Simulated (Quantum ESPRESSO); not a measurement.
# Counting the atoms in a cell of TiAl₃

TiAl₃ in the tetragonal space group I4/mmm, with a = 3.845 Å and c = 8.618 Å. This is the relaxed structure, by PBE in Quantum ESPRESSO.

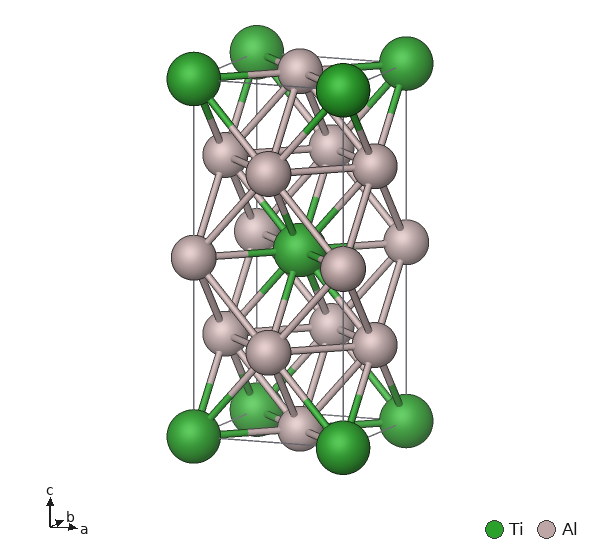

The picture shows more atoms than one cell owns: a corner is shared by eight cells, an edge by four and a face by two. That gives:

```
element        place  drawn  share of each  atoms
     Ti  at a corner      8            1/8      1
     Ti       inside      1              1      1
     Al   on an edge      4            1/4      1
     Al    on a face     10            1/2      5
```

So the cell holds 2 Ti and 6 Al, which is two formula units of TiAl₃.

Its volume is 127.43 Å³ and the atoms in it weigh 257.62 u, so the density is 257.62 × 1.6605 / 127.43 = 3.36 g/cm³.

The run says nothing on whether this crystal structure is the stable one.

Cost of the run (Quantum ESPRESSO's pw.x, cell relaxation, PBE, TiAl3, 4 atoms, k-mesh 12×12×12, cutoff 884.4 eV): 9.9 min of wall time on 8 MPI ranks of Intel Xeon at 2.50GHz (Skylake/Cascade Lake), shared host.

[This study's Quantum ESPRESSO runs used version 7.5.]
